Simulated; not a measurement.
# Magnons of YVO₃

YVO₃ in the monoclinic space group P2₁/c; a = 7.513 Å, b = 5.274 Å, c = 5.660 Å and β = 90.1°. Magnons computed with PBEsol with a Hubbard term (U − J = 3.2 eV on V, a chosen value on which the result depends), from exchange couplings between the atomic moments.

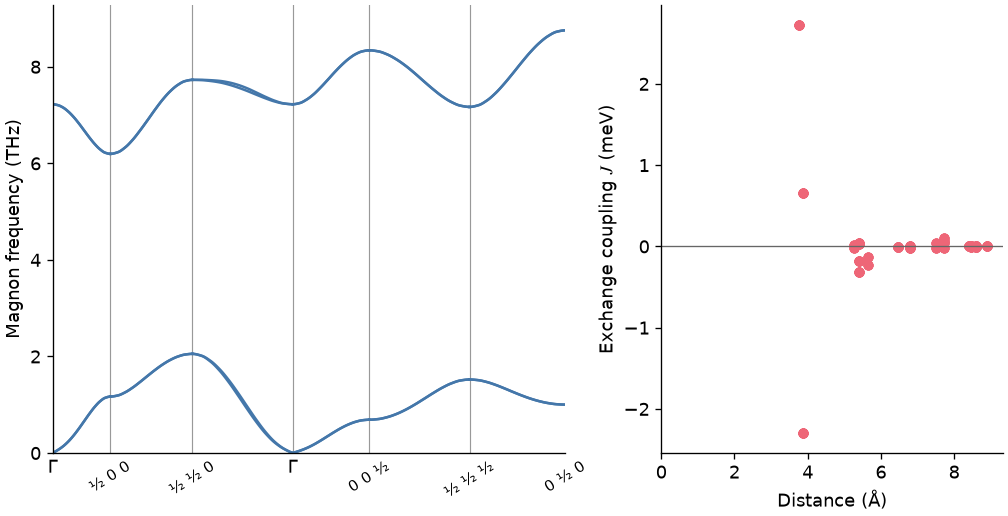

The order computed is antiferromagnetic, with moments of 1.47 μB on V. It is the lowest of the few orders that were tried for this material, which needn't be the order found in nature. Four branches, one for each magnetic atom of the cell and coinciding in pairs, reach up to 8.75 THz, at (0, ½, 0). From Γ towards (½, 0, 0) the energy starts out roughly in proportion to the wavevector, as it should in an antiferromagnet. The right-hand panel shows the strongest couplings. The largest, 2.7 meV between V atoms 3.76 Å apart, favours parallel moments. Energies are minus the sum of J e·e′ over all pairs, each counted twice, with unit vectors e. Points other than Γ are given in units of the reciprocal lattice vectors of the cell. The energy of a magnon is set by couplings divided by the moment that turns. Here that is 2.0 μB an atom, more than the 1.5 μB inside the region counted as the atom: part of the spin density lies outside it. Spin–orbit coupling, which would open a small gap at Γ, is left out.

The run (SCF, exchange couplings and bands, from a saved state, PBEsol+U, spin-polarised, YVO3, 20 atoms, k-mesh 4×4×4, cutoff 420 eV) took 42 s on 1 × NVIDIA GB200 with 32 threads of Arm Neoverse V2, shared host. The earlier runs whose files it reads are not counted.
